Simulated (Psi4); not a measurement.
**A workflow on RbNa (SMILES [Na][Rb])**

Aim: a geometry optimisation (BP86-D3(BJ)/3-21G), then vibrational wavenumbers of RbNa. 

The calculation is run with Psi4 1.11.

**What was measured.**

Huber and Herzberg, Constants of Diatomic Molecules quotes, for the gas: harmonic wavenumber 106.64 cm⁻¹.

How close the calculation comes is told below.

## Step 1: Starting point

RbNa has 2 atoms, charge 0, and is taken as a singlet. As SMILES, `[Na][Rb]`. All atoms were displaced at random from a relaxed shape. The run starts from this shape.

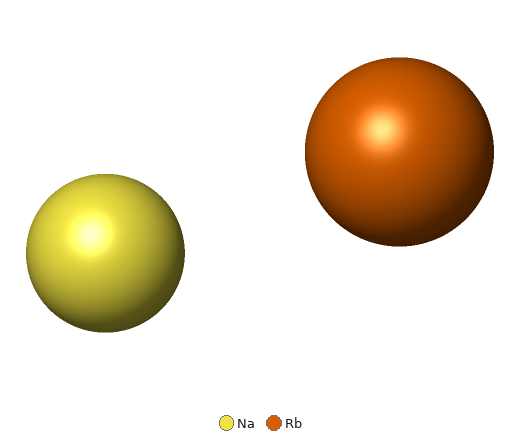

Viewed from a chosen angle; sodium yellow, rubidium orange.

## Step 2: A structure relaxation at BP86-D3(BJ)/3-21G (run 1)

File job.inp:

```
memory 1600 MB

molecule system {
  Na     0.04246404     0.10958333    -0.46165442
  Rb     0.03961055     0.07221399     6.72526883
  units au
  symmetry c1
}

set geom_maxiter 60
set scf_type pk

e = opt("bp86-d3bj2b/3-21G")
```

On the command line:

```bash
$ psi4 job.inp job.out -n 1
```

job.out:

```text
[...]
  Running in c1 symmetry.
[...]
  Nuclear repulsion =   56.629861210310835
[...]
  Multiplicity = 1
[...]
  Nalpha       = 24
  Nbeta        = 24
[...]
    Number of basis functions: 40
[...]
   @RKS iter   1: -3088.03098956759050   -2.85613e+00   1.25580e-03 DIIS/ADIIS
[...]
   @RKS iter   5: -3088.04376433118705   -1.01863e-10   1.38593e-09 DIIS
[...]
    Orbital Energies [Eh]
    ---------------------
    Doubly Occupied:
       1A   -538.423908     2A    -71.067250     3A    -64.309544
       4A    -64.309503     5A    -64.309503     6A    -37.698118
       7A    -10.495274     8A     -8.081146     9A     -8.081146
      10A     -8.081099    11A     -3.793138    12A     -3.793137
      13A     -3.793107    14A     -3.793097    15A     -3.793097
      16A     -2.031802    17A     -1.140117    18A     -1.003634
      19A     -1.002956    20A     -1.002956    21A     -0.591630
      22A     -0.591630    23A     -0.591204    24A     -0.102979
[...]
  @RKS Final Energy: -3088.04376433118705
   => Energetics <=
    Nuclear Repulsion Energy =             57.6634861712621998
    One-Electron Energy =               -4407.5556485777806301
    Two-Electron Energy =                1376.0941038069336173
    DFT Exchange-Correlation Energy =    -114.2438949709010245
    Empirical Dispersion Energy =          -0.0018107607007385
    VV10 Nonlocal Energy =                  0.0000000000000000
    Total Energy =                      -3088.0437643311870488
[...]
 Multipole Moments:
 ------------------------------------------------------------------------------------
     Multipole            Electronic (a.u.)      Nuclear  (a.u.)        Total (a.u.)
 ------------------------------------------------------------------------------------
 L = 1.  Multiply by 2.5417464519 to convert [e a0] to [Debye]
 Dipole X            :          0.0000000            0.0000000            0.0000000
 Dipole Y            :          0.0000000           -0.0000000            0.0000000
 Dipole Z            :          6.6331303           -5.4560038            1.1771264
 Magnitude           :                                                    1.1771264
[...]
  -Total Gradient:
     Atom            X                  Y                   Z
    ------   -----------------  -----------------  -----------------
       1        0.000000000000     0.000000000000    -0.000002453655
       2        0.000000000000     0.000000000001     0.000004108565
[...]
    Final optimized geometry and variables:
    Molecular point group: c1
    Full point group: C_inf_v
    Geometry (in Bohr), charge = 0, multiplicity = 1:
    NA           0.000000000000    -0.000000000000    -5.554356990870
    RB          -0.000000000000     0.000000000000     1.503835758546
    Psi4 run time: 0:00:08.90
[...]
```

On the terminal:

```text
Optimizer: Optimization complete!
```

It took 11 s on 1 thread of Intel Xeon Platinum 8259CL at 2.50GHz (Skylake/Cascade Lake), shared host; peak memory 0.27 GiB.

Step by step:

```
step  energy from the first frame kept (eV)  largest force (eV/Å)
   0                                 0.0000                0.0350
   1                                -0.0008                0.0216
   2                                -0.0013                0.0020
   3                                -0.0013                0.0002
```

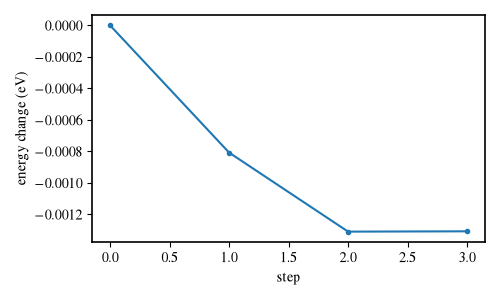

Energy along the run.

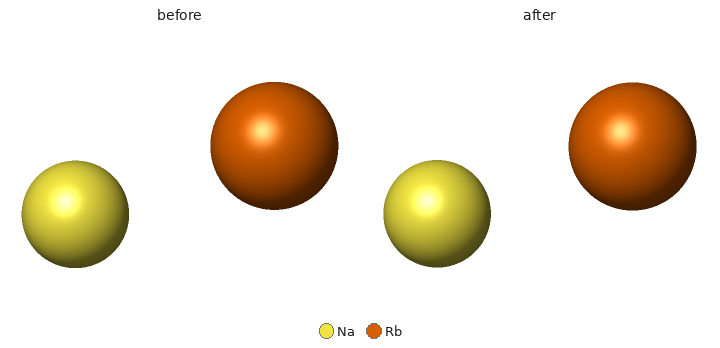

Before and after, at one scale.

After the run. Bond lengths: Na1–Rb2 3.735 Å.

## Step 3: Vibrational wavenumbers at BP86-D3(BJ)/3-21G (run 2)

File input.in:

```
memory 1.6 GB

molecule geom {
  0 1
  Na     0.022450     0.057710    -0.190650
  Rb     0.020967     0.038290     3.544334
  units angstrom
  symmetry c1
}

set basis 3-21G
set reference rks
set t 400.0
set scf_type pk
set rotational_symmetry_number 1

result = freq("bp86-d3bj")
```

On the command line:

```bash
$ psi4 input.in input.out -n 1
```

input.out, shortened:

```text
[...]
  Running in c1 symmetry.
[...]
  Nuclear repulsion =   57.663485714553644
[...]
  Multiplicity = 1
[...]
  Nalpha       = 24
  Nbeta        = 24
[...]
    Number of basis functions: 40
[...]
   @RKS iter   1: -3088.03123107473857   -2.85473e+00   1.25959e-03 ADIIS/DIIS
[...]
   @RKS iter   9: -3088.04376436463644   -1.00044e-11   3.76773e-09 DIIS
[...]
  @RKS Final Energy: -3088.04376436463644
   => Energetics <=
    Nuclear Repulsion Energy =             57.6730910441359796
    One-Electron Energy =               -4407.5749732702570327
    Two-Electron Energy =                1376.1038387032897390
    DFT Exchange-Correlation Energy =    -114.2439102020373980
    Empirical Dispersion Energy =          -0.0018106397668240
    VV10 Nonlocal Energy =                  0.0000000000000000
    Total Energy =                      -3088.0437643646364450
[...]
 Multipole Moments:
 ------------------------------------------------------------------------------------
     Multipole            Electronic (a.u.)      Nuclear  (a.u.)        Total (a.u.)
 ------------------------------------------------------------------------------------
 L = 1.  Multiply by 2.5417464519 to convert [e a0] to [Debye]
 Dipole X            :         -0.0000000            0.0000000           -0.0000000
 Dipole Y            :         -0.0000000            0.0000000           -0.0000000
 Dipole Z            :          6.6320844           -5.4550952            1.1769892
 Magnitude           :                                                    1.1769892
[...]
  -Total Gradient:
     Atom            X                  Y                   Z
    ------   -----------------  -----------------  -----------------
       1        0.000000000000     0.000000000000     0.000004242059
       2        0.000000000001     0.000000000000    -0.000002599383
[...]
  ==> Harmonic Vibrational Analysis <==
[...]
  Freq [cm^-1]                 91.1901
[...]
  IR activ [km/mol]             0.7450
[...]
  Total E_0, Enthalpy at 0 [K]                                                        -3088.04355658 [Eh]
[...]
  Total H, Enthalpy at  400.00 [K]                                                    -3088.03805274 [Eh]
[...]
  Total G, Gibbs energy at  400.00 [K]                                                -3088.07895354 [Eh]
[...]
```

The script printed:

```text
Warning: used thermodynamics relations inappropriate for low-frequency modes: ['91.1901']
```

Wall time 14 s (1 thread of Intel Xeon Platinum 8259CL at 2.50GHz (Skylake/Cascade Lake), shared host); peak memory 0.26 GiB.

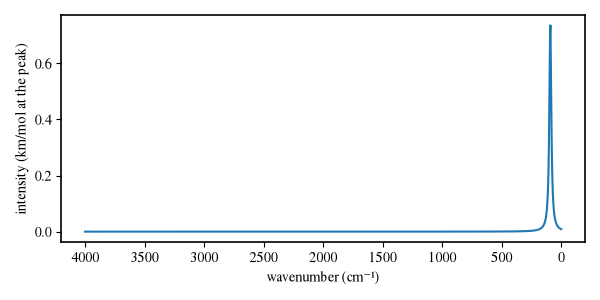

Harmonic infrared spectrum, unscaled, lines broadened by 10 cm⁻¹.

## Step 4: Outcome

| quantity | value |
| --- | --- |
| run 1, BP86-D3(BJ)/3-21G: total energy at the end | -3088.04376 Eh |
| run 1, BP86-D3(BJ)/3-21G: dipole moment | 2.99 D |
| run 1, BP86-D3(BJ)/3-21G: HOMO energy | -2.80 eV |
| run 1, BP86-D3(BJ)/3-21G: LUMO energy | -1.81 eV |
| run 1, BP86-D3(BJ)/3-21G: HOMO–LUMO gap | 1.00 eV |
| run 1, BP86-D3(BJ)/3-21G: bond length | 3.735 Å |
| run 1, BP86-D3(BJ)/3-21G: dispersion energy | -4.75 kJ/mol |
| run 2, BP86-D3(BJ)/3-21G: harmonic wavenumber | 91 cm⁻¹ |
| run 2, BP86-D3(BJ)/3-21G: zero-point energy | 0.5 kJ/mol |
| run 2, BP86-D3(BJ)/3-21G: ideal-gas entropy at 400 K (symmetry number 1 as used) | 64.2 cal/(mol K) |

**Reading.** The optimisation (run 1, BP86-D3(BJ)/3-21G) took 4 steps and changed the energy by -0.001 eV. Relativity is left out (run 1, BP86-D3(BJ)/3-21G) although the molecule holds a heavy atom. The one mode (run 2, BP86-D3(BJ)/3-21G) is real, so the shape is a minimum at this level. Relativity is left out (run 2, BP86-D3(BJ)/3-21G) although the molecule holds a heavy atom. Experiment gives 107 cm⁻¹ for the harmonic wavenumber (Huber and Herzberg, Constants of Diatomic Molecules), so the computed value is 15 cm⁻¹ (14 %) too low.
